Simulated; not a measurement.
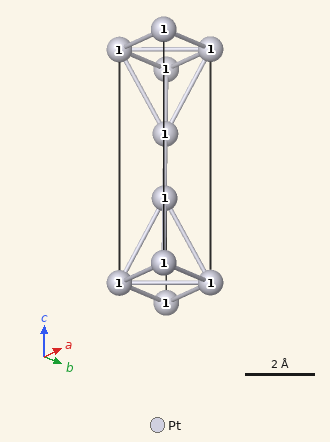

Fig. 1: The input geometry (ball-and-stick view of the cell 3 times as large as that of the calculation, set on its symmetry axes, seen at an oblique angle; atoms are numbered from 1 in the order of the input). Near neighbours in the crystal (not all of them lie inside the picture): Pt has 12 Pt at 2.67 to 2.82 Å.

Pt: geometry relaxation

System: Pt (R-3m, 1 atom in the cell).
Method: DFT PBEsol, scalar-relativistic, plane waves, PAW, no spin polarisation.

The structure derives from an entry of the Crystallography Open Database. It belongs to a series of runs on one base structure; here: film's bulk on the substrate's plane, third vector and atoms relaxed. Figures and captions count atoms from 1; the log counts them from 0 in places.

The program's output:
```
Engine: dft, aarch64-unknown-linux-gnu
Pseudopotentials: kind: paw
Pseudopotential: Pt, paw, valence charge 18, recommended cutoff 420 eV (normal), Pt.paw
Functional definition: PBEsol
  exchange = pbesol_x
  correlation = pbesol_c
Crystal: 1 atoms, lattice volume = 14.611 Å³
Basis set: ecut = 420 eV, 295 PW (Γ), exchange–correlation on 36×36×40 points (8 copies of the dense FFT grid, shifted against one another)
Bands: 13, of which v1, the nominal top of the filled ones, is band 9 counted from 1 (8 counted from 0)
Symmetry: 12 space group operations
Space group: R-3m (ITA 166), of the structure as read, at distance tolerance 2.4e-5 Å
k-points: 344 of 3375
Non-local potential: Pt, projectors of the file, l = 0: 3, l = 1: 2, l = 2: 2, l = 3: 1
PAW form: soft (Blöchl's): semilocal exchange-correlation on the pseudo side does not see the compensation charge
PAW frozen core: Pt, regenerated for the run's functional, and the local potential with it (the file was generated under x = pbe(κ = 0.804, μ = 0.2195149727645171), c = pbe(β = 0.06672455060314922))
PAW one-centre angular grid: Pt, 590 points (default); XC on 64 Gauss nodes
Initial density: superposition of atomic densities (neutral atoms: chi_scale 0, normalization atom), corrected by the library's trained network
Initial wavefunctions: pseudopotential atomic-orbital guess
Functional: x = pbesol(κ = 0.804, μ = 0.12345679012345678), c = pbesol(β = 0.046)
SCF iter   1: F=—  HF=-12383.775819 eV  |F-HF|=—  |Δ(HF+E_count)|=         —  Δρ=7.22e-3  dr2=5.08e-3  ethr=1.77e-3  ⟨swp⟩=5.0  Hψ=24926  notcnv=0
preconditioner: auto → none  [metal: Δε(μ)=0.008 eV  Ē_g=14.570 eV  σ=0.100 eV  W_gap=0.05  n_scr=2 (ndim 8)  ℏωp=30.7 eV  f_vac=0.000  D(μ)=1.45/eV (n_scr^D=14)  sad-step TF]
SCF iter   2: F=—  HF=-12383.774389 eV  |F-HF|=—  |Δ(HF+E_count)|=   1.43e-3  Δρ=3.33e-3  dr2=1.06e-3  ethr=2.82e-5  ⟨swp⟩=1.2  Hψ=7451  notcnv=0
SCF iter   3: F=—  HF=-12383.774133 eV  |F-HF|=—  |Δ(HF+E_count)|=   2.56e-4  Δρ=4.06e-4  dr2=8.08e-6  ethr=5.88e-6  ⟨swp⟩=2.1  Hψ=6098  notcnv=0
SCF iter   4: F=—  HF=-12383.774136 eV  |F-HF|=—  |Δ(HF+E_count)|=   3.39e-6  Δρ=7.98e-5  dr2=3.01e-7  ethr=4.49e-8  ⟨swp⟩=2.5  Hψ=7213  notcnv=0
iter 5 did not close the SCF: its close was put off for the readings that it lacked (scf_convergence_deferred on its scf_iter line)
SCF iter   5: F=-12383.774136 eV  HF=-12383.774136 eV  |F-HF|=2.21e-8  |Δ(HF+E_count)|=   1.15e-7  Δρ=1.88e-5  dr2=3.50e-8  ethr=1.67e-9  ⟨swp⟩=2.0  Hψ=7125  notcnv=0
SCF iter   6: F=-12383.774136 eV  HF=-12383.774136 eV  |F-HF|=5.82e-11  |Δ(HF+E_count)|=   7.73e-9  Δρ=2.47e-6  dr2=2.32e-10  ethr=1.95e-10  ⟨swp⟩=2.1  Hψ=14812  notcnv=0
SCF 1 converged in 6 iterations: F = -12383.774136 eV  dr2 = 2.32e-10
  greatest PAW one-centre occupation: 1.000 electrons in one spin orbital (limit 2), on the Pt atom at site 0 (counted from 0), in its partial waves of l = 0
relax step   1: F+E_penalty+E_count = -12383.77413635 eV  Δ(F+E_penalty+E_count) = +0.000e0 eV  max|allowed force component| = 0.000e0 eV/Å  Δτ_max = 0.0000 Å  P = +11.106 GPa  Ω = 14.611 Å³  fix = [a, b, gamma]  reactions: a +16.502, b +16.502 GPa  (6 SCF iters, dr2 threshold 1.00e-7 eV, accepted)
Crystal: 1 atoms, lattice volume = 14.633 Å³
Initial density: handed on by an earlier stage of this run
Initial wavefunctions: those handed on with the density
iter 1 solved again at ethr=5.71e-8 eV; its pass at ethr=3.10e-3 eV (dr2=1.03e-5 eV) is discarded
SCF iter   1: F=—  HF=-12383.774136 eV  |F-HF|=—  |Δ(HF+E_count)|=         —  Δρ=3.22e-4  dr2=4.88e-6  ethr=5.71e-8  ⟨swp⟩=2.3  Hψ=28459  notcnv=0
preconditioner: auto → none  [metal: Δε(μ)=0.011 eV  Ē_g=14.566 eV  σ=0.100 eV  W_gap=0.06  n_scr=2 (ndim 8)  ℏωp=30.7 eV  f_vac=0.000  D(μ)=1.45/eV (n_scr^D=14)]
SCF iter   2: F=—  HF=-12383.774135 eV  |F-HF|=—  |Δ(HF+E_count)|=   6.36e-7  Δρ=1.15e-4  dr2=4.28e-7  ethr=2.71e-8  ⟨swp⟩=2.2  Hψ=7251  notcnv=0
SCF iter   3: F=-12383.774135 eV  HF=-12383.774135 eV  |F-HF|=1.01e-8  |Δ(HF+E_count)|=   2.00e-8  Δρ=3.10e-5  dr2=4.44e-8  ethr=5.56e-10  ⟨swp⟩=4.8  Hψ=18748  notcnv=0
SCF 2 converged in 3 iterations: F = -12383.774135 eV  dr2 = 4.44e-8
relax step   2: F+E_penalty+E_count = -12383.77413484 eV  Δ(F+E_penalty+E_count) = +1.517e-6 eV  max|allowed force component| = 0.000e0 eV/Å  Δτ_max = 0.0000 Å  P = +10.695 GPa  Ω = 14.633 Å³  energy of the carried Pulay correction = -8.219e-6 eV  fix = [a, b, gamma]  reactions: a +16.148, b +16.148 GPa  (3 SCF iters, dr2 threshold 1.00e-7 eV, accepted)
Crystal: 1 atoms, lattice volume = 14.624 Å³
iter 1 solved again at ethr=8.08e-9 eV; its pass at ethr=3.10e-3 eV (dr2=1.46e-6 eV) is discarded
SCF iter   1: F=—  HF=-12383.774143 eV  |F-HF|=—  |Δ(HF+E_count)|=         —  Δρ=1.05e-4  dr2=5.58e-7  ethr=8.08e-9  ⟨swp⟩=2.2  Hψ=28573  notcnv=0
preconditioner: auto → none  [metal: Δε(μ)=0.010 eV  Ē_g=14.572 eV  σ=0.100 eV  W_gap=0.06  n_scr=2 (ndim 8)  ℏωp=30.7 eV  f_vac=0.000  D(μ)=1.45/eV (n_scr^D=14)]
SCF iter   2: F=-12383.774144 eV  HF=-12383.774144 eV  |F-HF|=8.37e-9  |Δ(HF+E_count)|=   4.44e-7  Δρ=3.20e-5  dr2=3.40e-8  ethr=5.56e-10  ⟨swp⟩=2.3  Hψ=16353  notcnv=0
SCF 3 converged in 2 iterations: F = -12383.774144 eV  dr2 = 3.40e-8
relax step   3: F+E_penalty+E_count = -12383.77414382 eV  Δ(F+E_penalty+E_count) = -8.988e-6 eV  max|allowed force component| = 0.000e0 eV/Å  Δτ_max = 0.0000 Å  P = +10.860 GPa  Ω = 14.624 Å³  energy of the carried Pulay correction = -4.909e-6 eV  fix = [a, b, gamma]  reactions: a +16.291, b +16.291 GPa  (2 SCF iters, dr2 threshold 1.00e-7 eV, accepted)
Initial wavefunctions: pseudopotential atomic-orbital guess (no wavefunctions were taken with the density)
iter 1 solved again at ethr=1.85e-8 eV; its pass at ethr=3.10e-3 eV (dr2=3.33e-6 eV) is discarded
SCF iter   1: F=—  HF=-12383.774146 eV  |F-HF|=—  |Δ(HF+E_count)|=         —  Δρ=3.19e-5  dr2=3.30e-8  ethr=1.85e-8  ⟨swp⟩=2.8  Hψ=35844  notcnv=0
SCF iter   2: F=—  HF=-12383.774148 eV  |F-HF|=—  |Δ(HF+E_count)|=   1.49e-6  Δρ=1.35e-5  dr2=5.77e-9  ethr=1.83e-10  ⟨swp⟩=1.6  Hψ=5458  notcnv=0
SCF iter   3: F=—  HF=-12383.774148 eV  |F-HF|=—  |Δ(HF+E_count)|=  3.82e-11  Δρ=2.33e-6  dr2=4.09e-10  ethr=3.20e-11  ⟨swp⟩=1.1  Hψ=4579  notcnv=0
SCF iter   4: F=-12383.774148 eV  HF=-12383.774148 eV  |F-HF|=1.09e-11  |Δ(HF+E_count)|=  8.37e-11  Δρ=4.07e-7  dr2=7.97e-12  ethr=1.00e-12  ⟨swp⟩=3.0  Hψ=18360  notcnv=0
SCF 4 converged in 4 iterations: F = -12383.774148 eV  dr2 = 7.97e-12
relax step   4: F+E_penalty+E_count = -12383.77414757 eV  Δ(F+E_penalty+E_count) = -3.751e-6 eV  max|allowed force component| = 0.000e0 eV/Å  Δτ_max = 0.0000 Å  P = +10.860 GPa  Ω = 14.624 Å³  fix = [a, b, gamma]  reactions: a +16.291, b +16.291 GPa  stress off target by 7.92e-4 GPa on what of the cell is left free  SCF on the basis re-selected at this cell (its energy is not comparable with the rows above)  (4 SCF iters)
```

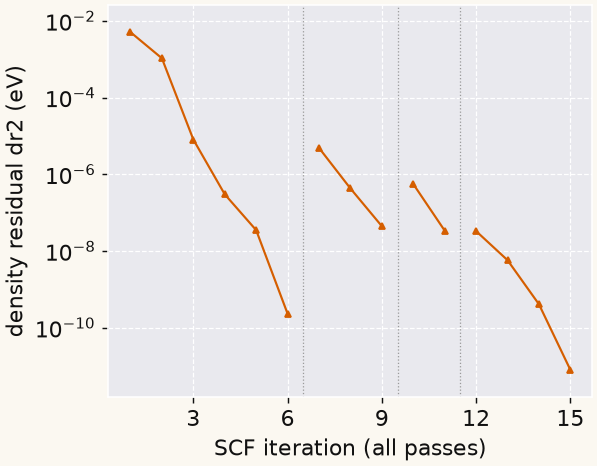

Fig. 2: Convergence of the self-consistent field: density residual dr2 against the SCF iteration. The dotted lines part the SCF passes of the relaxation: geometry steps, rejected trials and re-solves on a re-selected basis. The passes take 6, 3, 2 and 4 iterations.

```
basis re-selected at this cell: Δ(F+E_penalty+E_count) = -3.751e-6 eV, ΔP = +0.000 GPa vs the last step (what re-selecting the basis moved, of the pressure what is left beyond the Pulay correction that the steps carried, after the strain that the cell walked since its last selection, with what the two solves' SCF thresholds leave and, on support functions, any second-order correction that the steps lacked; it is no measure of the basis error at this ecutwfc). This SCF's stress stands 7.92e-4 GPa from its target on what of the cell is left free (relax.cell.stress_tol is 1.00e-1 GPa) and its largest allowed force component is 0.00e0 eV/Å (relax.f_tol is 1.00e-2 eV/Å): within both
SCF converged after 4 iterations
Free energy (F): -12383.774148 eV
Harris-Foulkes:  -12383.774148 eV  (|F-HF|=1.09e-11)
Internal energy: -12383.766894 eV  (E = F + TS)
E sigma→0 (E₀):  -12383.770521 eV
Entropy (-TS):   -0.007253 eV (-7.253 meV/atom)
Fermi energy:    24.183519 eV
--- Per-component energies (eV) ---
  E_band       = -117.294316
  E_kinetic    = 639.563550
  E_local      = -1427.817407  (includes V_loc(G=0)·N_el)
  E_nonlocal   = 202.958776
  E_hartree    = 531.280561
  E_xc         = -261.051666
  E_vxc        = -303.353608  (∫ρ·V_xc dr)
  E_paw        = -9316.466366  (= ΣΔE_a)
  E_vpaw       = -291.207029  (= ΣTr[D̂ρ^β])
  E_aug_tail   = 0.000185  (compensation charges beyond the density's cutoff)
  E_ewald      = -2752.521508
  E_core_change = 0.286981  (= ΣΔE_core)
  E_smearing   = -0.007253  (= −TS)
  E_closure    = -0.000000  (closes the sum)
  Σ components = -12383.774148   (vs F -12383.774148, Δ=0.00e0)
--- Forces (eV/Å), atoms counted from 1 ---
  atom   1  Pt     0.00000000     0.00000000     0.00000000
  max |Σ_I F_I| component: 0.00e0 eV/Å
--- Stress (GPa, compression-positive) ---
       16.290821      -0.000000       0.000000
       -0.000000      16.290821       0.000000
        0.000000       0.000000      -0.000792
  P = ⅓ Tr σ = 10.8603 GPa (108.603 kbar)
--- Band table (eV; the first three rows and the last of 344) ---
  k-point 0: bands = ["-74.4809", "-28.4289", "-28.4289", "-28.3533", "13.5394", "19.5323", "20.3811", "20.3811", "22.6159", "22.6159", "38.5052", "42.2725", "44.7128"]
  k-point 1: bands = ["-74.4798", "-28.4309", "-28.4309", "-28.3717", "13.6969", "19.4922", "20.4087", "20.4087", "22.6204", "22.6204", "38.6623", "41.6482", "44.9667"]
  k-point 2: bands = ["-74.4767", "-28.4367", "-28.4367", "-28.4237", "14.1447", "19.4098", "20.4645", "20.4645", "22.6654", "22.6654", "38.8051", "40.5064", "45.7074"]
  k-point 343: bands = ["-74.4253", "-28.8704", "-28.8074", "-28.4676", "18.6198", "18.9102", "19.8845", "21.5980", "23.8972", "29.9978", "31.1612", "36.5251", "38.5559"]
--- Relaxed structure (3 steps of the walk, 3 accepted, 1 SCFs on fresh bases) ---
  F+E_penalty+E_count = -12383.77414757 eV   max|allowed force component| = 0.000e0 eV/Å   (the final SCF, on the basis selected at the relaxed cell)
  cell:  # Å, volume = 14.6240 Å³
    - [2.6728587958049173, 6.054196172663275e-31, -8.578526931678908e-20]
    - [-1.3364293979024586, 2.314763617895742, 1.6336176508751117e-11]
    - [1.3364293979024586, 0.7715878726152328, 2.3636501025543564]
  atoms:
    - { symbol: Pt, position: [0.0, 0.0, 0.0] }
```

Trajectory as extended XYZ (Å, eV, eV/Å), 4 frames, from step=1 to step=4:
```
1
Lattice="2.6729 0.0000 0.0000 -1.3364 2.3148 0.0000 1.3364 0.7716 2.3616" Properties=species:S:1:pos:R:3:forces:R:3 step=1 energy=-12383.77414 pressure_GPa=11.11
Pt    0.0000    0.0000    0.0000    0.0000   0.0000   0.0000
1
Lattice="2.6729 0.0000 0.0000 -1.3364 2.3148 0.0000 1.3364 0.7716 2.3650" Properties=species:S:1:pos:R:3:forces:R:3 step=2 energy=-12383.77413 pressure_GPa=10.69
Pt    0.0000    0.0000    0.0000    0.0000   0.0000   0.0000
1
Lattice="2.6729 0.0000 0.0000 -1.3364 2.3148 0.0000 1.3364 0.7716 2.3636" Properties=species:S:1:pos:R:3:forces:R:3 step=3 energy=-12383.77414 pressure_GPa=10.86
Pt    0.0000    0.0000    0.0000    0.0000   0.0000   0.0000
1
Lattice="2.6729 0.0000 0.0000 -1.3364 2.3148 0.0000 1.3364 0.7716 2.3636" Properties=species:S:1:pos:R:3:forces:R:3 step=4 energy=-12383.77415 pressure_GPa=10.86
Pt    0.0000    0.0000    0.0000    0.0000   0.0000   0.0000
```

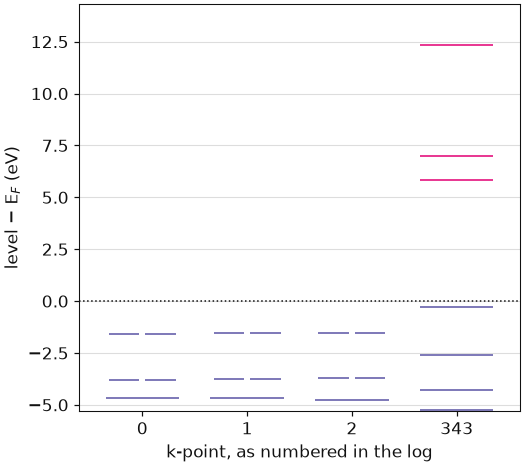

Fig. 3: Kohn–Sham levels near the Fermi level (dotted) at the few k-points that the log prints; levels within 0.02 eV of each other stand side by side. The system is metallic on the full mesh.

This output came from the following input.

Input file:
```yaml
crystal:
  lattice:
    - [2.6728587958, 0.0, 0.0]
    - [-1.3364293979, 2.3147636179, 0.0]
    - [1.3364293979, 0.7715878726, 2.3616019871]
  atoms:
    - { symbol: Pt, position: [0.0, 0.0, 0.0] }
basis:
  ecutwfc: 420
kpoints:
  mp_grid: { grid: [15, 15, 15] }
hamiltonian:
  xc: pbesol
scf:
  occupations: { method: gaussian, width: 0.1 }
output:
  forces: true
  stress: true
  eigenvalues: true
relax:
  adjacent_minimum: "off"
  f_tol: 0.01
  max_steps: 50
  cell: { fix: [a, b, gamma], stress_tol: 0.1 }
```

Command:
```bash
dft run input.yaml --threads 2 --pin off --max-ram 6144MiB --backend cpu --events-out ev --progress --plain --runs-dir out
```

Summary:

| quantity | value |
| --- | --- |
| outcome | converged |
| space group (tolerance 0.01 Å) | R-3m (166) |
| electrons treated | 18 |
| free energy | −12383.7741 eV |
| Fermi energy | 24.184 eV |
| gap on the k-point mesh | none (metallic) |
| pressure | 10.86 GPa |
| final volume | 14.62 Å³ |
| largest force (length of the vector) at the end | under 0.001 eV/Å |
| final cell | a = 2.673 Å, b = 2.673 Å, c = 2.823 Å, α = 90.00°, β = 61.74°, γ = 120.00° |
| hardware | 2 threads of an Arm (aarch64) CPU, shared host |
| wall time | 8.2 s (CPU time 16 s) |
| peak memory | 0.35 GiB |

Remarks:

Spin–orbit coupling is left out, which matters for Pt.
